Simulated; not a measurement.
# Li_C in C (Fd-3m): charge-transition levels and formation energies

Charge states of Li_C in C (Fd-3m), set against the band edges. Model: a cell of 128 host atoms with 1 C taken out and 1 Li put in.

Program: an electronic-structure code. Level of theory: place-levels on PBEsol runs: charge-transition levels and formation energies with image-charge correction and potential alignment at the atomic sites; PAW set soft_1. Results are calculated unless marked as measured.

**What experiment says.**

“Fermi level pinning by defects can explain the large reported carbon 1s binding energy variations in diamond” (2019, arxiv:1902.02958) quotes from earlier work for C, diamond (bulk crystal): band gap (band gap, experimental literature value) 5.5 eV [literature value quoted in passing in the introduction; temperature not stated].

In doubt: warnings of the run leave room for a lower electronic state (in some of the runs), so energies may not be the lowest and differences between runs may mislead.

## (1) The starting structure

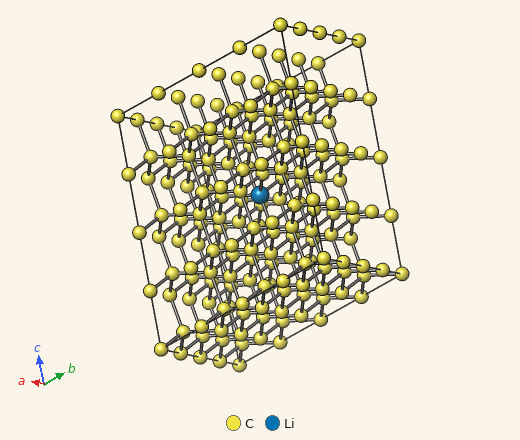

The cell as given, slightly off an axis (carbon yellow, lithium blue). Bonds to atoms that aren't drawn are left out. Some periodic images of atoms are drawn too.

The cell holds 128 atoms: 127 C and 1 Li. Cell: a = 10.052 Å, b = 10.052 Å, c = 10.052 Å, α = 60.0°, β = 60.0°, γ = 60.0°. It derives from C (space group Fd-3m). Nearest the centre at fractional (0.500, 0.500, 0.500): Li85 at 0.00 Å, C86 at 1.54 Å, C54 at 1.54 Å, C78 at 1.54 Å, C84 at 1.54 Å, C53 at 2.51 Å, C55 at 2.51 Å, C83 at 2.51 Å.

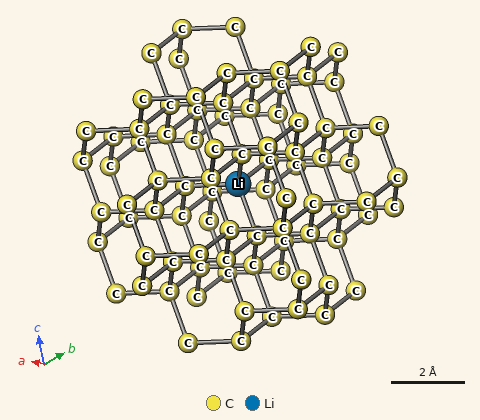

The atoms within 5 Å of the centre.

The host's dielectric constants go in as inputs: 5.87 for the electrons alone, 5.87 with the ions, from a response run on this crystal (DFPT, PBEsol) at that run's own cell.

The cell's shortest repeat is 10.1 Å.

## (2) What was run first

A transition level is the Fermi level at which two charge states cost the same, so each charge needs its own total energy, at its own relaxed structure.

Each atom starts 0.05 Å or so off its site in a random direction: a symmetric start keeps its symmetry, and would miss off-centre moves and Jahn–Teller distortions. Forces are taken at one point at (¼, ¼, ¼). The cell holds 2 electrons more than the neutral one, with a uniform background that keeps it neutral on the whole. The electron count is odd, so at least one spin is unpaired; this run locks the moment at 1 μB.

The sampling was tested on the host first: at the k-points planned (1x1x1 shifted 0.25 0.25 0.25) its energy lies 0.034 eV an atom from the dense-mesh value, so the final energies take a denser sampling.

One of the inputs; charge, spin and start change from state to state.

qm2_M1.relax/input.yaml

```yaml
crystal:
  lattice:
    - [0.0, 7.10752372, 7.10752372]
    - [7.10752372, 0.0, 7.10752372]
    - [7.10752372, 7.10752372, 0.0]
  atoms:
    - { symbol: C, position: [0.0, 0.0, 0.0] }
    - { symbol: C, position: [0.0625, 0.0625, 0.0625] }
[... 50 atom lines left out ...]
    - { symbol: C, position: [0.25, 0.5, 0.5] }
    - { symbol: C, position: [0.3125, 0.5625, 0.5625] }
    - { symbol: C, position: [0.25, 0.5, 0.75] }
    - { symbol: C, position: [0.3125, 0.5625, 0.8125] }
[... 4 atom lines left out ...]
    - { symbol: C, position: [0.25, 0.75, 0.5] }
[... 15 atom lines left out ...]
    - { symbol: C, position: [0.5, 0.25, 0.5] }
    - { symbol: C, position: [0.5625, 0.3125, 0.5625] }
    - { symbol: C, position: [0.5, 0.25, 0.75] }
    - { symbol: C, position: [0.5625, 0.3125, 0.8125] }
[... 2 atom lines left out ...]
    - { symbol: C, position: [0.5, 0.5, 0.25] }
    - { symbol: C, position: [0.5625, 0.5625, 0.3125] }
    - { symbol: Li, position: [0.5, 0.5, 0.5] }
    - { symbol: C, position: [0.5625, 0.5625, 0.5625] }
    - { symbol: C, position: [0.5, 0.5, 0.75] }
[... 3 atom lines left out ...]
    - { symbol: C, position: [0.5, 0.75, 0.25] }
    - { symbol: C, position: [0.5625, 0.8125, 0.3125] }
    - { symbol: C, position: [0.5, 0.75, 0.5] }
[... 15 atom lines left out ...]
    - { symbol: C, position: [0.75, 0.25, 0.5] }
[... 5 atom lines left out ...]
    - { symbol: C, position: [0.75, 0.5, 0.25] }
[... 1 atom line left out ...]
    - { symbol: C, position: [0.75, 0.5, 0.5] }
[... 10 atom lines left out ...]
    - { symbol: C, position: [0.8125, 0.8125, 0.8125] }
  host:
    repeats: [4, 4, 4]
    atoms:
      - { symbol: C, position: [0.0, 0.0, 0.0] }
      - { symbol: C, position: [0.25, 0.25, 0.25] }
total_charge: -2
basis:
  ecutwfc: 420
  xc_grid: 2
hamiltonian:
  xc: pbesol
  pseudopotentials: { kind: paw, paw: { folder: soft_1 }, xc_functional: pbe }
kpoints:
  mp_grid: { grid: [1, 1, 1], shift: [0.25, 0.25, 0.25] }
magnetization:
  spin_polarized: true
  initial_magnetization: 1
  spin_locking: { lock_magnetization: hard }
scf:
  occupations: { method: fixed }
  max_iter: 100
output:
  forces: true
  charged_corrections:
    epsilon: 5.87
    static_epsilon: 5.87
    defect_position: [0.5, 0.5, 0.5]
relax:
  f_tol: 0.02
  max_steps: 80
  random_displacement: { amplitude: 0.05, seed: 8980 }
checkpoint:
  write: "../qm2_M1.relax.run"
  compress: false
  write_wavefunctions: true
  write_every: 100000
```

Started as:

```console
dft run input.yaml --threads 4 --pin off --max-ram 15073MiB --backend cpu --events-out ev --progress --plain --runs-dir out
```

Defect states can disperse in a cell of this size, so the energy is taken again at a 2×2×2 shifted mesh, on the relaxed structure.

The run of this state that the levels use, under PBEsol:

qm2_M1.point/input.yaml

```yaml
crystal:
  checkpoint: "../qm2_M1.relax.run"
  host: checkpoint
total_charge: -2
basis:
  ecutwfc: 420
  xc_grid: 2
hamiltonian:
  xc: pbesol
  pseudopotentials: { kind: paw, paw: { folder: soft_1 }, xc_functional: pbe }
kpoints:
  mp_grid: { grid: [2, 2, 2], shift: [0.5, 0.5, 0.5] }
magnetization:
  spin_polarized: true
  initial_magnetization: 1
  spin_locking: { lock_magnetization: hard }
scf:
  occupations: { method: fermi_dirac, width: 0.01 }
  max_iter: 100
output:
  forces: true
  eigenvalues: true
  charged_corrections:
    epsilon: 5.87
    static_epsilon: 5.87
    defect_position: [0.5, 0.5, 0.5]
  eigenstates: { localisation: true }
  populations: true
  efg: {}
checkpoint:
  read: "../qm2_M1.relax.run"
  write: "../qm2_M1.point.run"
  compress: false
  write_wavefunctions: false
  write_every: 100000
```

Relaxations under PBEsol at one point at (¼, ¼, ¼); times on 4 threads of Arm Neoverse V1, shared host:

```csv
charge,moment (μB),occupations,outcome,steps,largest displacement against the far atoms (Å),time
−2,1,fixed,converged,7,0.20,4.9 min
−1,0,fixed,converged,8,0.43,2.6 min
−1,2,fixed,converged,10,0.24,6.6 min
0,1,fixed,not converged,5,-,9.5 min
0,1,fermi-dirac,converged,11,0.43,14 min
0,3,fixed,converged,6,0.24,3.8 min
+1,0,fixed,converged,15,0.42,4 min
+1,2,fixed,converged,14,0.48,9.2 min
```

Single points under PBEsol at a 2×2×2 shifted mesh; times on 4 threads of Arm Neoverse V1, shared host:

```csv
charge,moment (μB),occupations,outcome,time
−2,1,fermi-dirac,converged,5.3 min
−1,0,fermi-dirac,converged,2.4 min
−1,2,fermi-dirac,converged,5.7 min
0,1,fermi-dirac,converged,6.2 min
0,3,fermi-dirac,converged,4.7 min
+1,0,fermi-dirac,converged,2.4 min
+1,2,fermi-dirac,converged,3.6 min
```

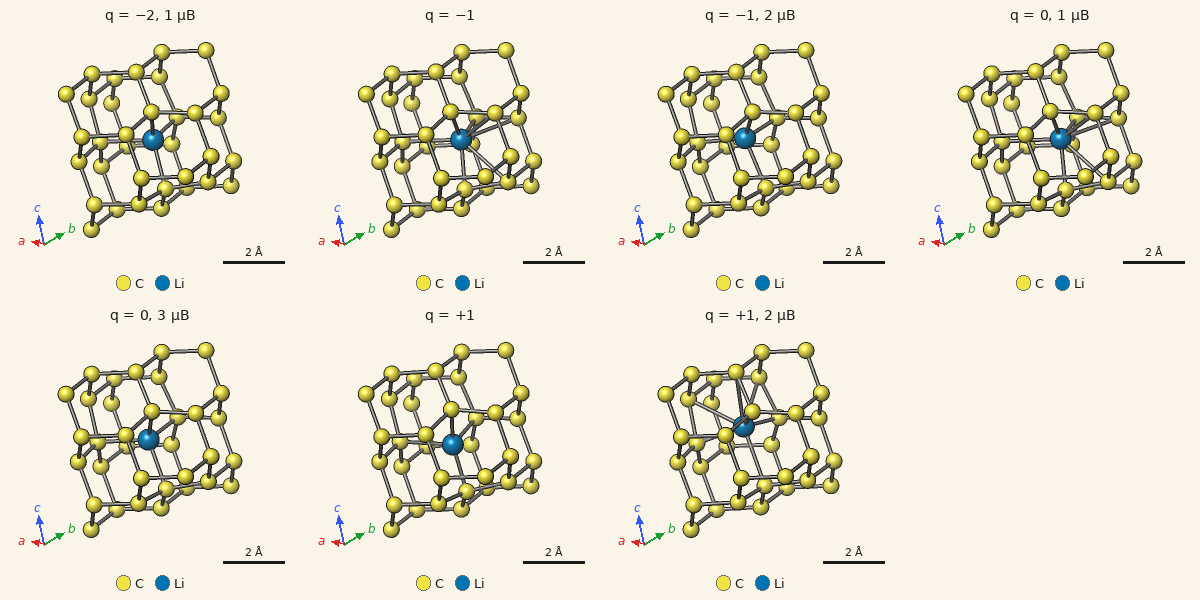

The structures near the centre after relaxation with PBEsol, by charge.

Distances (Å) from Li85 to the nearest atoms after relaxation with PBEsol:

```csv
charge,moment (μB),1.,2.,3.,4.,5.,6.
−2,1,C 1.69,C 1.69,C 1.70,C 1.84,C 2.38,C 2.38
−1,0,C 1.67,C 1.67,C 1.68,C 2.03,C 2.17,C 2.17
−1,2,C 1.68,C 1.69,C 1.80,C 1.80,C 2.42,C 2.42
0,1,C 1.66,C 1.71,C 1.72,C 2.05,C 2.16,C 2.19
0,3,C 1.76,C 1.76,C 1.76,C 1.76,C 2.51,C 2.51
+1,0,C 1.63,C 1.63,C 1.97,C 1.97,C 2.25,C 2.25
+1,2,C 1.71,C 1.72,C 1.72,C 2.11,C 2.14,C 2.15
```

## (3) place-levels, PBEsol

A charged cell interacts with its images and the background, and its potential has another zero than the host's. place-levels removes the first by a point-charge model, screened by the static dielectric constant since the ions have relaxed around the charge, and the second by comparing potentials at atoms far from the defect.

The host is a run of the defect-free crystal in the same cutoffs, grids and k-points, so that basis and sampling errors cancel in part in the differences. The host is run in a cell of 2 atoms on a matching mesh. Its band edges are searched through the zone by a band path, so the gap is smaller than, or equal to, that on the mesh. Chemical potentials are energies per atom of C (diamond) and Li (bcc), run with the same functional and cutoff. Carbon is taken as diamond, which semilocal functionals can put about 0.1 eV an atom over graphite.

levels.point.yaml

```yaml
host:
  run: host.point.run
states: [qm2_M1.point.run, qm1.point.run, qm1_M2.point.run, q0_M1.point.run, q0_M3.point.run, qp1.point.run, qp1_M2.point.run]
geometry_from:
  qm2_M1.point.run: qm2_M1.relax.run
  qm1.point.run: qm1.relax.run
  qm1_M2.point.run: qm1_M2.relax.run
  q0_M1.point.run: q0_M1.relax_smeared.run
  q0_M3.point.run: q0_M3.relax.run
  qp1.point.run: qp1.relax.run
  qp1_M2.point.run: qp1_M2.relax.run
  host.point.run: host.relax.run
chemical_potentials:
  C:
    energy: -246.668769
    dataset: "<sha256 of the dataset>"
  Li:
    energy: -202.997011
    dataset: <sha256 of the dataset>
epsilon: 5.87
static_epsilon: 5.87
vertical:
  - { from: qm2_M1.point.run, to: qm2_M1.point_neutral.run }
  - { from: qm1.point.run, to: qm1.point_neutral.run }
  - { from: qm1_M2.point.run, to: qm1_M2.point_neutral.run }
  - { from: qp1.point.run, to: qp1.point_neutral.run }
  - { from: qp1_M2.point.run, to: qp1_M2.point_neutral.run }
```

Started as:

```console
dft place-levels levels.point.yaml -- --threads 4 --pin off --max-ram 15073MiB
```

Numbers of over 12 decimals in the logs are rounded to 6 here.

The log of the run:

```text
[... repeated set-up lines and file paths are left out, and long positions are rounded to six places ...]
(+1/0) 0.384 eV above the valence edge, 3.635 eV under the conduction edge
(0/-1) 1.552 eV above the valence edge, 2.468 eV under the conduction edge
(-1/-2) 2.876 eV above the valence edge, 1.143 eV under the conduction edge
formation energy of charge +1: +7.979 eV with the Fermi level at the valence edge
formation energy of charge 0: +8.364 eV with the Fermi level at the valence edge
formation energy of charge -1: +9.916 eV with the Fermi level at the valence edge
formation energy of charge -2: +12.792 eV with the Fermi level at the valence edge
vertical -2 to 0: no energy, since no alignment is typed
  the change from vertical[0].from (qm2_M1.point.run) to vertical[0].to (qm2_M1.point_neutral.run): by its potential at epsilon 5.87 it stands at 0.526 0.546 0.526, with an rms radius of about 2.2 Å (1.3 1.1 1.3 Å across the planes of the cell's vectors); [...]
vertical -1 to 0: no energy, since no alignment is typed
  the change from vertical[1].from (qm1.point.run) to vertical[1].to (qm1.point_neutral.run): by its potential at epsilon 5.87 it stands at 0.513 0.555 0.513, with an rms radius of about 2.2 Å (1.4 0.9 1.4 Å across the planes of the cell's vectors); [...]
vertical -1 to 0: no energy, since no alignment is typed
  the change from vertical[2].from (qm1_M2.point.run) to vertical[2].to (qm1_M2.point_neutral.run): by its potential at epsilon 5.87 it stands at 0.541 0.513 0.540, with an rms radius of about 2.3 Å (1.3 1.4 1.3 Å across the planes of the cell's vectors); [...]
vertical +1 to 0: no energy, since no alignment is typed
  the change from vertical[3].from (qp1.point.run) to vertical[3].to (qp1.point_neutral.run): by its potential at epsilon 5.87 it stands at 0.535 0.534 0.544, with an rms radius of about 2.6 Å (1.5 1.5 1.4 Å across the planes of the cell's vectors); [...]
vertical +1 to 0: no energy, since no alignment is typed
  the change from vertical[4].from (qp1_M2.point.run) to vertical[4].to (qp1_M2.point_neutral.run): by its potential at epsilon 5.87 it stands at 0.523 0.523 0.552, with an rms radius of about 2.2 Å (1.4 1.4 1.1 Å across the planes of the cell's vectors); [...]
  edges by pbesol, gap 4.020 eV; the host is sampled to repeats of 20.10 Å
  the defect's cells are sampled to repeats of 20.10 Å, like sampling
  charge +1: -31535.4851 eV with its correction of +0.237 eV, at epsilon 5.87, aligned at sites: -0.1589 eV, mean over 41 atomic sites at or beyond 5.03 Å from the defect at [0.5000, 0.5000, 0.5000], with +0.000000 for the charge's moments and without [...]
  charge 0: +0.000 eV for its dipole among its images, +0.000 omitted
  charge -1: -31506.4807 eV with its correction of +0.454 eV, at epsilon 5.87, aligned at sites: -0.0582 eV, mean over 41 atomic sites at or beyond 5.03 Å from the defect at [0.5000, 0.5000, 0.5000], with -0.000000 for the charge's moments and without [...]
  charge -2: -31490.0704 eV with its correction of +1.614 eV, at epsilon 5.87, aligned at sites: -0.0160 eV, mean over 41 atomic sites at or beyond 5.03 Å from the defect at [0.5000, 0.5000, 0.5000], with +0.000000 for the charge's moments and without [...]
  states[0] (qm2_M1.point.run): levels filled in part (TS 0.002 eV): its energy is of no whole electron's
  charge +1: states[5] (qp1.point.run) stands 0.109 eV higher, with a moment of 0.00 μB against 2.00
  charge 0: states[4] (q0_M3.point.run) stands 0.093 eV higher, with a moment of 3.00 μB against 1.00
  charge -1: states[2] (qm1_M2.point.run) stands 0.085 eV higher, with a moment of 2.00 μB against 0.00
  of states[3] (q0_M1.point.run): of the run under geometry_from: minimisation_begun
  of states[0] (qm2_M1.point.run): it parts from the run that its charge is read beside by 2 carriers, of which the mean alone is read, by its potential at epsilon 5.87, taken for that of held ions (one typed too small widens it): that is narrow, but one of [...]
  of states[5] (qp1.point.run): it parts from the run at its places by a charge that spreads by about 1.5 Å along one vector (1.4 Å or more is wide), by its potential at epsilon 5.87, taken for that of held ions (one typed too small widens it), where the cell [...]
  vertical[0].from (qm2_M1.point.run): levels filled in part (TS 0.002 eV): its energy is of no whole electron's
  of vertical[0].from (qm2_M1.point.run): it parts from the run that its charge is read beside by 2 carriers, of which the mean alone is read, by its potential at epsilon 5.87, taken for that of held ions (one typed too small widens it): that is narrow, but [...]
  of vertical[0].to (qm2_M1.point_neutral.run): it set out from the moments of a save, which an earlier run chose (saved_moments_taken); [...]
  vertical[2].to (qm1_M2.point_neutral.run): levels filled in part (TS 0.002 eV): its energy is of no whole electron's
  of vertical[2].to (qm1_M2.point_neutral.run): it set out from the moments of a save, which an earlier run chose (saved_moments_taken)
  of vertical[3].from (qp1.point.run): it parts from the run at its places by a charge that spreads by about 1.5 Å along one vector (1.4 Å or more is wide), by its potential at epsilon 5.87, taken for that of held ions (one typed too small widens it), where [...]
  of vertical[4].to (qp1_M2.point_neutral.run): it set out from the moments of a save, which an earlier run chose (saved_moments_taken)
```

The job ended after 1.3 s (4 threads of Arm Neoverse V1, shared host).

Levels between the charges placed, in eV above the valence top:

```csv
,gap (eV),(+1/0),(0/−1),(−1/−2)
PBEsol,4.02,0.38,1.55,2.88
```

Corrections by state:

```csv
charge,moment (μB),image terms and alignment (eV),band filling (eV),ε used,"over the lowest of its charge, as the program ranks them, band filling apart (eV)"
+1,2.0,0.237,-,5.87,0.000
0,1.0,0.000,-,-,0.000
−1,0.0,0.454,-,5.87,0.000
−2,1.0,1.614,-,5.87,0.000
+1,0.0,0.226,-,5.87,0.109
0,3.0,0.000,-,-,0.093
−1,2.0,0.453,-,5.87,0.085
```

The charged structures listed were also run neutral, and place-levels reads from each pair, by the potential or the spins, how wide the charge is by which they differ; that can be the carrier of either run.

```csv
charge,rms radius (Å),spread where it is widest against the cell (Å),wide from (Å),reading
+1,2.2,1.38,1.42,narrow
−1,2.2,1.41,1.42,narrow
−2,2.2,1.30,1.42,narrow
```

The neutral runs of these pairs need not share the spin of the lowest neutral state, and very wide values only mean spread over the cell.

From the program's caveats on the states, each cut to its opening words:

- charge −2 (1 μB): it parts from the run that its charge is read beside by 2 carriers, of which the mean alone is read, by its potential at epsilon 5.87, taken for that of held [...]
- charge −2 (1 μB): its alignment with the host at atomic sites is doubtful: the mean over the far sites moves by +0.0542 eV from their farther parts to their nearer, more than [...]
- charge +1: it parts from the run at its places by a charge that spreads by about 1.5 Å along one vector (1.4 Å or more is wide), by its potential at epsilon 5.87, taken [...]

Chemical potentials of the elements' reference phases, run alike. Formation energies (elemental references), with the Fermi level at the valence top and at the conduction bottom (gap 4.02 eV):

```csv
charge,at valence top (eV),at conduction bottom (eV),correction included (eV)
+1,7.98,12.00,0.24
0,8.36,8.36,0.00
−1,9.92,5.90,0.45
−2,12.79,4.75,1.61
```

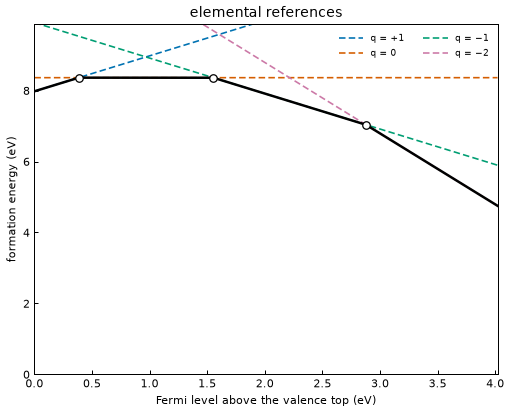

Formation energy against Fermi level; the thick line follows the lowest charge state and circles mark the transition levels.

Charge transition levels, in eV, zero at the valence-band top of the host:

```csv
,conduction bottom,valence top
Li_C,4.02,0.00
```

```csv
,level,energy (eV)
Li_C,(+1/0),0.38
Li_C,(0/−1),1.55
Li_C,(−1/−2),2.88
```

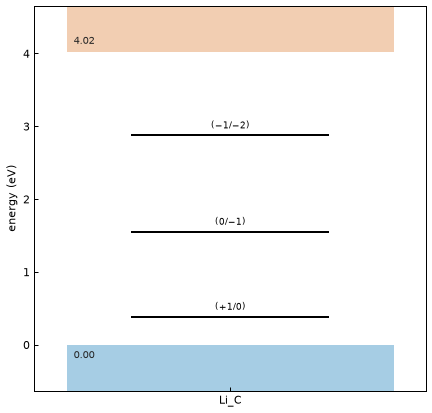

Charge transition levels. Shaded: valence and conduction bands.

## (4) Summary of results

```yaml
gap_of_the_host: 4.02 eV (PBEsol)
level_plus_1_over_0: 0.38 eV above the valence top
level_0_minus_1: 1.55 eV above the valence top
level_minus_1_minus_2: 2.88 eV above the valence top
lowest_of_the_charges_placed_just_above_the_valence_top_0p02_ev: +1
lowest_of_the_charges_placed_just_below_the_conduction_bottom_0p02_ev: −2
lowest_formation_energy_at_mid_gap_of_the_charges_run_elemental_references: 7.91 eV
```

What this shows: Of the charges placed (−2, −1, 0 and +1), the lowest changes at 0.38 eV (+1/0), 1.55 eV (0/−1) and 2.88 eV (−1/−2) above the valence top, in a gap of 4.02 eV. (−1/−2) lies nearer to a band edge than the share of the finite-size correction in it (1.16 eV), and that correction holds for a localised charge alone. Charges above +1 and below −2 were not placed, so these runs say nothing of levels that involve them. States placed: +1 at 2 μB and 0 μB; 0 at 1 μB and 3 μB; −1 at 0 μB and 2 μB; −2 at 1 μB. Other spin states or structures, where not listed, weren't placed. Corrections reach 1.6 eV, so the cell is small for these charges and their levels are rough. Li is taken at its element; compounds, which aren't counted here, bound the chemical potentials and would shift these formation energies. The program doubts the alignment of potentials for at least one state, a sign that the cell is small. Limits: PBEsol makes the gap too small and tends to spread out bound carriers; force components of up to 0.56 eV/Å remain in a run at the final settings.

Comparison with the measured values:

| quantity | measured | PBEsol |
| --- | --- | --- |
| band gap (least gap of the host) (eV) | 5.5 | 4.02 (-1.48 eV) |

Measured values from arxiv:1902.02958 (2019).

Verdict: The band gap is off by -1.48 eV. Local and semilocal functionals usually give gaps below the measured ones. Zero-point and thermal motion shift the measured gap.

[Logs are printed without paths, hosts, clocks, repeated set-up lines and the standing remarks that a program may print on its own settings, such as how far it seeks lower states.]

[Hosts, paths, dates, database ids (printed as entryN), source tags and the programs' standing remarks are cut or masked in the printed files.]

[Where a table of states has a column of steps, it counts the stored structures, which are thinned; the runs took as many ionic steps or more.]

[A defect's name tells the site on which it was built; relaxed atoms can leave that site.]

[For some hosts the program warned that the k-mesh of the response run may be too coarse for force constants and the static dielectric constant; such warnings are not shown here.]
